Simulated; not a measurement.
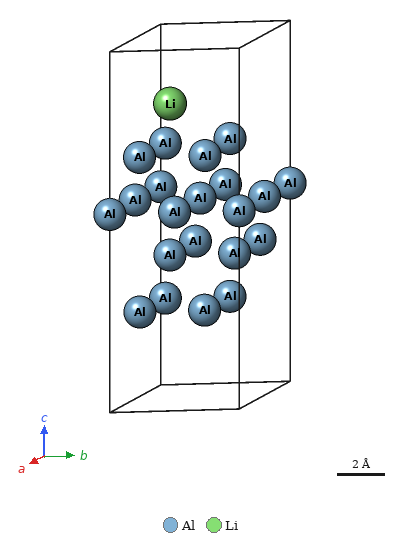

Fig. 1: The structure as given in the input (spheres-only view of the cell of the calculation, with the vacuum cut short, seen slightly off an axis). An atom can appear more than once, as a periodic image.

## LiAl16: single-point calculation

The run: single-point calculation of LiAl16 (slab, 17 atoms in the cell). Method and program: DFT, PBE, dispersion d3bj, plane waves, PAW, no spin polarisation.

The structure derives from an entry of the Crystallography Open Database. Figures and captions count atoms from 1; the log counts them from 0 in places.

### Input
```yaml
crystal:
  lattice:
    - [5.6324246419, 0.0, 0.0]
    - [-2.816212321, 4.8778228248, 0.0]
    - [0.0, 0.0, 25.8982831937]
  atoms:
    - { symbol: Al, position: [0.3333333333, 0.1666666667, 0.3282070837] }
    - { symbol: Al, position: [0.3333333333, 0.6666666667, 0.3282070837] }
    - { symbol: Al, position: [0.8333333333, 0.1666666667, 0.3282070837] }
    - { symbol: Al, position: [0.8333333333, 0.6666666667, 0.3282070837] }
    - { symbol: Al, position: [0.6666666667, 0.3333333333, 0.4169939626] }
    - { symbol: Al, position: [0.6666666667, 0.8333333333, 0.4169939626] }
    - { symbol: Al, position: [0.1666666667, 0.3333333333, 0.4169939626] }
    - { symbol: Al, position: [0.1666666667, 0.8333333333, 0.4169939626] }
    - { symbol: Al, position: [0.0017732349, 0.5008858697, 0.5054183305] }
    - { symbol: Al, position: [0.0002084395, 0.0001050132, 0.5045324969] }
    - { symbol: Al, position: [0.4989540587, 0.50072089, 0.5054758426] }
    - { symbol: Al, position: [0.4989548853, -0.0017666691, 0.5054761365] }
    - { symbol: Al, position: [0.3329659943, 0.6664817727, 0.5989373547] }
    - { symbol: Al, position: [0.3296308806, 0.164815007, 0.5939162434] }
    - { symbol: Al, position: [0.8355095055, 0.6712388925, 0.5935392898] }
    - { symbol: Al, position: [0.8355070394, 0.1642722278, 0.5935411434] }
    - { symbol: Li, position: [-0.3284797321, 0.3357776857, 0.6769557555] }
basis:
  ecutwfc: 420
kpoints:
  mp_grid: { grid: [6, 6, 1] }
hamiltonian:
  xc: pbe
  dispersion: d3bj
scf:
  occupations: { method: methfessel_paxton, width: 0.1 }
  convergence: { dr2_threshold: 1.0e-09 }
output:
  forces: true
  eigenvalues: true
efield:
  axis: 3
  dipole_correction: true
  ramp_width: 0.04
```

Hardware: 4 threads of Arm Neoverse V2, 24 GiB of memory available, shared host.

Command:
```bash
dft run input.yaml --threads 4 --pin off --max-ram 10240MiB --backend cpu --events-out ev --progress --plain --runs-dir out
```

### What the program printed
```
Warning: at least one further symmetry operation maps every atom of the structure, as the run holds it, onto an atom to within 3.29e-5 (fractional), and is not used: no operation is sought that the atoms, as the run holds them, miss by more than 2.00e-5, twice crystal.symmetry.tolerance (1.0e-5). The run uses 1 unitary operations. The run imposes no operation that its atoms and lattice do not hold. Figures that only the operations left out would make equal are not made equal, and some can differ by far more than the structure misses those operations by: interpolated phonon frequencies and what the tetrahedron methods give by atom among them (crystal.symmetry.tolerance lists what is known). If the more symmetric structure is meant (of a frozen-density pass: in the run whose state it reads), write the positions to more decimals or symmetrise them. If the atoms are displaced on purpose, the operation is rightly left out
Engine: dft, aarch64-unknown-linux-gnu
Pseudopotentials: kind: paw
Pseudopotential: Al, paw, valence charge 3, recommended cutoff 420 eV (normal), Al.paw
Pseudopotential: Li, paw, valence charge 3, recommended cutoff 420 eV (normal), Li.paw
Functional definition: PBE
  parameter kappa = 0.804
  parameter beta = 0.06672455060314922
  exchange = pbe_x(kappa = kappa, mu = beta*pi^2/3)
  correlation = pbe_c(beta = beta)
Crystal: 17 atoms, lattice volume = 711.529 Å³
Basis set: ecut = 420 eV, 13899 PW (Γ), exchange–correlation on 80×80×360 points (8 copies of the dense FFT grid, shifted against one another)
Bands: 43, of which v1, the nominal top of the filled ones, is band 26 counted from 1 (25 counted from 0)
Symmetry: 1 space group operations
Space group: P1 (ITA 1), of the structure as read, at distance tolerance 8.9e-5 Å
k-points: 20 of 36 (time reversal used)
Non-local potential: Al, projectors of the file, l = 0: 2, l = 1: 2, l = 2: 1
Non-local potential: Li, projectors of the file, l = 0: 3, l = 1: 2, l = 2: 1
PAW form: soft (Blöchl's): semilocal exchange-correlation on the pseudo side does not see the compensation charge
PAW one-centre angular grid: Al, 110 points (default); XC on 64 Gauss nodes
PAW one-centre angular grid: Li, 110 points (default); XC on 64 Gauss nodes
Initial density: superposition of atomic densities (neutral atoms: chi_scale 0, normalization atom), corrected by the library's trained network
Initial wavefunctions: pseudopotential atomic-orbital guess
Functional: x = pbe(κ = 0.804, μ = 0.2195149727645171), c = pbe(β = 0.06672455060314922)
SCF iter   1: F=—  HF=-8806.229927 eV  |F-HF|=—  |Δ(HF+E_count)|=         —  Δρ=1.55e-3  dr2=2.02e-1  ethr=1.77e-3  p=0.318 e·Å  D=8.10e-2 V/Å  ΔV_dip=-2.10 eV  dr2_dipole=8.27e-2  V_vac-E_F(+/−)=1.88/3.98 eV  ⟨swp⟩=19.4  Hψ=7453  notcnv=0  defer=7
efield: sawtooth ramp at fractional position 0.9826 (placed from the atoms, in the widest stretch of the axis that holds none; the zero of the levels goes with the place), width 0.0400; the density the first Hamiltonian is built on has a dipole p = 0.318 e·Å; the dipole correction subtracts the counter field D = 8.10e-2 V/Å, which shifts the + side's vacuum level by -2.10 eV against the − side's; the planar-averaged density in the ramp window peaks in size at 1.1e-5 e/Å³
preconditioner: auto → LDOS  [insulator: Δε(μ)=0.163 eV  Ē_g=6.228 eV  σ=0.100 eV  W_gap=0.70  n_scr=68 (ndim 8)  ℏωp=9.7 eV  f_vac=0.508  D(μ)=8.96/eV (n_scr^D=54)  ε∞_Penn≈3.4  β→1.0]
SCF iter   2: F=—  HF=-8806.210910 eV  |F-HF|=—  |Δ(HF+E_count)|=   1.90e-2  S|Δr|=    0.00e0  Δρ=7.39e-4  dr2=3.70e-2  ethr=3.97e-4  p=0.313 e·Å  D=7.95e-2 V/Å  ΔV_dip=-2.06 eV  dr2_dipole=2.08e-2  V_vac-E_F(+/−)=1.95/4.01 eV  ⟨swp⟩=2.6  Hψ=1390  notcnv=0  defer=107
SCF iter   3: F=—  HF=-8806.211156 eV  |F-HF|=—  |Δ(HF+E_count)|=   2.47e-4  S|Δr|=    0.00e0  Δρ=3.22e-4  dr2=8.00e-3  ethr=7.26e-5  p=0.303 e·Å  D=7.70e-2 V/Å  ΔV_dip=-1.99 eV  dr2_dipole=3.72e-3  V_vac-E_F(+/−)=2.00/4.00 eV  ⟨swp⟩=2.6  Hψ=1223  notcnv=0  defer=107
SCF iter   4: F=—  HF=-8806.210539 eV  |F-HF|=—  |Δ(HF+E_count)|=   6.17e-4  S|Δr|=    0.00e0  Δρ=1.09e-4  dr2=5.88e-4  ethr=1.57e-5  p=0.295 e·Å  D=7.50e-2 V/Å  ΔV_dip=-1.94 eV  dr2_dipole=1.69e-4  V_vac-E_F(+/−)=2.04/3.98 eV  ⟨swp⟩=2.1  Hψ=1025  notcnv=0  defer=107
SCF iter   5: F=—  HF=-8806.210478 eV  |F-HF|=—  |Δ(HF+E_count)|=   6.17e-5  S|Δr|=    0.00e0  Δρ=3.64e-5  dr2=1.14e-4  ethr=1.15e-6  p=0.292 e·Å  D=7.42e-2 V/Å  ΔV_dip=-1.92 eV  dr2_dipole=4.41e-5  V_vac-E_F(+/−)=2.05/3.97 eV  ⟨swp⟩=2.2  Hψ=1177  notcnv=0  defer=107
SCF iter   6: F=—  HF=-8806.210483 eV  |F-HF|=—  |Δ(HF+E_count)|=   5.13e-6  S|Δr|=    0.00e0  Δρ=1.10e-5  dr2=3.63e-6  ethr=2.23e-7  p=0.290 e·Å  D=7.36e-2 V/Å  ΔV_dip=-1.91 eV  dr2_dipole=1.99e-7  V_vac-E_F(+/−)=2.06/3.97 eV  ⟨swp⟩=1.9  Hψ=764  notcnv=0  defer=107
SCF iter   7: F=—  HF=-8806.210839 eV  |F-HF|=—  |Δ(HF+E_count)|=   3.56e-4  S|Δr|=    0.00e0  Δρ=3.93e-6  dr2=6.99e-7  ethr=7.12e-9  p=0.289 e·Å  D=7.35e-2 V/Å  ΔV_dip=-1.90 eV  dr2_dipole=1.11e-8  V_vac-E_F(+/−)=2.06/3.97 eV  ⟨swp⟩=2.4  Hψ=1443  notcnv=0  defer=97
SCF iter   8: F=—  HF=-8806.210839 eV  |F-HF|=—  |Δ(HF+E_count)|=   1.96e-7  S|Δr|=    0.00e0  Δρ=1.60e-6  dr2=1.72e-7  ethr=1.37e-9  p=0.289 e·Å  D=7.35e-2 V/Å  ΔV_dip=-1.90 eV  dr2_dipole=2.00e-8  V_vac-E_F(+/−)=2.07/3.97 eV  ⟨swp⟩=2.4  Hψ=1159  notcnv=0  defer=97
SCF iter   9: F=—  HF=-8806.210839 eV  |F-HF|=—  |Δ(HF+E_count)|=   4.39e-8  S|Δr|=    0.00e0  Δρ=5.87e-7  dr2=1.42e-8  ethr=3.38e-10  p=0.289 e·Å  D=7.35e-2 V/Å  ΔV_dip=-1.90 eV  dr2_dipole=6.97e-9  V_vac-E_F(+/−)=2.07/3.97 eV  ⟨swp⟩=2.4  Hψ=1031  notcnv=0  defer=97
SCF iter  10: F=—  HF=-8806.210839 eV  |F-HF|=—  |Δ(HF+E_count)|=   1.22e-8  S|Δr|=    0.00e0  Δρ=2.04e-7  dr2=1.32e-9  ethr=2.78e-11  p=0.289 e·Å  D=7.35e-2 V/Å  ΔV_dip=-1.90 eV  dr2_dipole=1.08e-11  V_vac-E_F(+/−)=2.07/3.97 eV  ⟨swp⟩=2.0  Hψ=1008  notcnv=0  defer=97
SCF iter  11: F=-8806.210839 eV  HF=-8806.210839 eV  |F-HF|=7.28e-12  |Δ(HF+E_count)|=   1.94e-9  S|Δr|=    0.00e0  Δρ=5.05e-8  dr2=1.00e-10  ethr=1.96e-12  p=0.289 e·Å  D=7.35e-2 V/Å  ΔV_dip=-1.90 eV  dr2_dipole=1.13e-11  V_vac-E_F(+/−)=2.07/3.97 eV  ⟨swp⟩=23.4  Hψ=5463  notcnv=0
SCF 1 converged in 11 iterations: F = -8806.210839 eV  dr2 = 1.00e-10
  greatest PAW one-centre occupation: 1.000 electrons in one spin orbital (limit 2), on the Li atom at site 16 (counted from 0), in its partial waves of l = 0
```

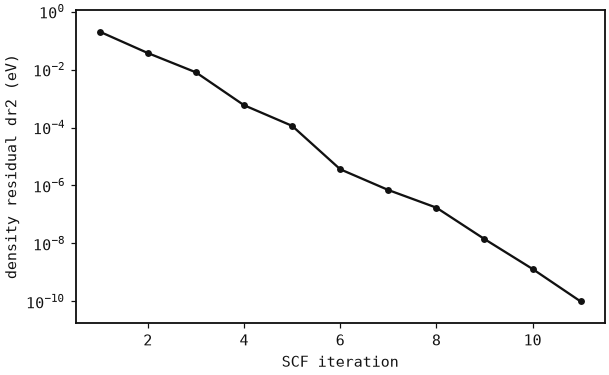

Fig. 2: Convergence of the self-consistent field: density residual dr2 against the SCF iteration. The residual falls at every step.

```
SCF converged after 11 iterations
Stability not checked: this state was not tested for a lower state beside it, because cold or Methfessel-Paxton smearing, or corrected tetrahedra, fill the levels in a way that the test cannot read (fill_not_monotonic; see scf.lower_state_search)
Free energy (F): -8806.210839 eV
Harris-Foulkes:  -8806.210839 eV  (|F-HF|=7.28e-12)
Internal energy: -8806.205123 eV  (E = F + TS)
E sigma→0 (E₀):  -8806.209410 eV
Entropy (-TS):   -0.005716 eV (-0.336 meV/atom)
Fermi energy:    1.231569 eV
Step filling:    the computed levels leave a gap of 0.0000 eV = 0.0 smearing widths at the electron count; against every level under it full and every level over it empty, smearing changes F+E_penalty+E_count by -5.079 meV and its σ→0 estimate by -3.650 meV
Dipole field:    D = 0.073461 V/Å  (p = 0.288861 e·Å, saw-weighted, corrected)
Work function:   Φ+ = 2.0667 eV   Φ− = 3.9692 eV
Levels:          The Fermi level and band energies are counted from a zero that moves with the ramp; work functions are not
--- Per-component energies (eV) ---
  E_band       = -243.993595
  E_kinetic    = 381.834988
  E_local      = -14035.842862  (includes V_loc(G=0)·N_el)
  E_nonlocal   = 134.778354
  E_hartree    = 6907.818778
  E_xc         = -642.218506
  E_vxc        = -471.271791  (∫ρ·V_xc dr)
  E_paw        = -7499.117504  (= ΣΔE_a)
  E_vpaw       = -71.920847  (= ΣTr[D̂ρ^β])
  E_aug_tail   = -0.000020  (compensation charges beyond the density's cutoff)
  E_efield     = 0.010610  (sawtooth field / dipole correction)
  E_vefield    = 2.791029  (∫n·V_field dr)
  E_ewald      = 5950.964399
  E_disp       = -4.433359  (pairwise vdW)
  E_smearing   = -0.005716  (= −TS)
  E_closure    = 0.000000  (closes the sum)
  Σ components = -8806.210839   (vs F -8806.210839, Δ=0.00e0)
--- Forces (eV/Å), atoms counted from 1 ---
  atom   1  Al    -0.00792958    -0.00457408    -0.08493366
  atom   2  Al    -0.00035343    -0.00020615    -0.09767975
  atom   3  Al     0.00744559    -0.00347744    -0.08541126
  atom   4  Al     0.00070774     0.00818213    -0.08541368
  atom   5  Al     0.00035766     0.00020862     0.13686980
  atom   6  Al    -0.00108706    -0.00062793     0.08061626
  atom   7  Al    -0.00012446     0.00183231     0.07514643
  atom   8  Al     0.00152189    -0.00102271     0.07517337
  atom   9  Al     0.01333733     0.00770124     0.00435510
  atom  10  Al     0.00032893     0.00019274    -0.00507357
  atom  11  Al    -0.01356910     0.00815279     0.00491557
  atom  12  Al     0.00027525    -0.01582961     0.00491874
  atom  13  Al     0.00115539     0.00067369     0.01374917
  atom  14  Al     0.00656263     0.00379407    -0.00934129
  atom  15  Al     0.00112853    -0.00994976    -0.00419614
  atom  16  Al    -0.00804257     0.00595150    -0.00422309
  atom  17  Li    -0.00171466    -0.00100136    -0.01946959
  max |Σ_I F_I| component: 2.41e-6 eV/Å
--- Band table (eV; the first three rows and the last of 20) ---
  k-point 0: bands = ["-46.7702", "-9.8837", "-8.8096", "-7.1740", "-4.9285", "-3.8751", "-3.8733", "-3.8509", "-3.7939", "-3.7850", "-3.7847", "-2.9076", "-2.8356", "-2.8338", "-2.7859", "-2.7831", "-2.7386", "-2.5154", "-1.4806", "-1.4478", "-1.4470", "-0.8315", "-0.8314", "-0.8299", "0.2150", "0.9108", "0.9133", "1.0559", "1.2282", "1.2310", "1.2320", "1.7961", "2.9445", "2.9471", "3.1716", "3.2061", "3.4806", "3.4829", "3.4847", "3.8100", "4.9374", "5.1410", "5.3988"]
  k-point 1: bands = ["-46.7702", "-9.7115", "-8.6385", "-7.0044", "-5.6444", "-4.7628", "-4.6515", "-4.6503", "-4.5903", "-3.6181", "-3.6147", "-3.0272", "-2.6950", "-2.6922", "-2.3789", "-2.1307", "-2.1233", "-1.7648", "-1.5723", "-1.5663", "-0.9884", "-0.3107", "-0.0688", "-0.0354", "0.3522", "0.3633", "0.4444", "0.9823", "1.5113", "1.9389", "2.0812", "2.1871", "2.4591", "2.5074", "3.1003", "3.3576", "3.9390", "4.1567", "4.2379", "4.4359", "4.7232", "4.8258", "5.1009"]
  k-point 2: bands = ["-46.7702", "-9.1962", "-8.1265", "-7.1543", "-6.4969", "-6.0976", "-5.1467", "-5.1414", "-4.4919", "-4.2568", "-4.1025", "-4.1007", "-2.5519", "-2.5358", "-2.2880", "-1.8862", "-1.2896", "-1.2747", "-0.5287", "-0.5186", "-0.0384", "0.1498", "0.1646", "0.7860", "0.8389", "1.3939", "1.4198", "1.7861", "1.8873", "2.0071", "2.4019", "2.5966", "2.6131", "2.8506", "3.3705", "3.4016", "3.4444", "3.8166", "3.9717", "4.0645", "4.3321", "4.6466", "4.8945"]
  k-point 19: bands = ["-46.7702", "-8.3556", "-8.3280", "-7.2951", "-7.2586", "-5.6614", "-5.6511", "-5.3127", "-5.3063", "-4.2694", "-4.2661", "-3.4484", "-3.3990", "-2.6970", "-2.6886", "-1.1238", "-1.0706", "-0.6639", "-0.6102", "0.4358", "0.4461", "0.6794", "0.6844", "1.4276", "1.5179", "1.5629", "1.5768", "1.7134", "1.7516", "1.9111", "2.0712", "2.8428", "2.8884", "3.0030", "3.1983", "3.5863", "3.6233", "3.6794", "3.8315", "4.5586", "4.5622", "4.5792", "4.7466"]
```

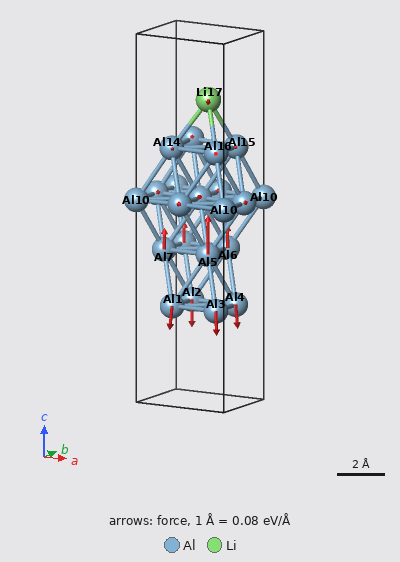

Fig. 3: Forces on the atoms as red arrows (ball-and-stick view of the cell of the calculation, with the vacuum cut short, seen slightly off an axis; atoms are numbered from 1 in the order of the input); the smallest are left out. The largest act on Al5 (0.14 eV/Å); Al2 (0.10 eV/Å); Al1, Al3, Al4 (0.09 eV/Å); Al6, Al7, Al8 (0.08 eV/Å). The geometry is not a stationary point of this energy.

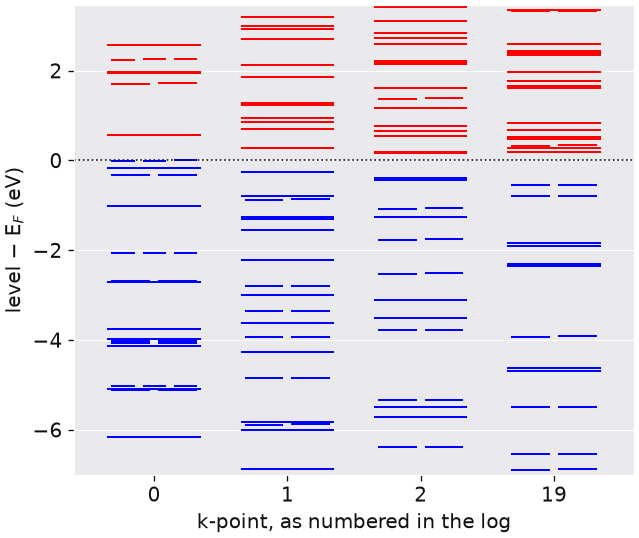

Fig. 4: Kohn–Sham levels near the Fermi level (dotted) at the few k-points that the log prints; levels within 0.02 eV of each other stand side by side. The system is metallic on the full mesh.

### Results in brief

```tsv
quantity	value
outcome	converged
electrons treated	51
free energy	−8806.2108 eV
Fermi energy	1.232 eV
gap on the k-point mesh	none (metallic)
largest force (length of the vector)	0.137 eV/Å
wall time	19 s (CPU time 75 s)
peak memory	1.2 GiB
```

### Remarks

Settings chosen away from the usual ones: scf.occupations.method set to methfessel_paxton (from gaussian); scf.convergence.dr2_threshold set to 1e-09.
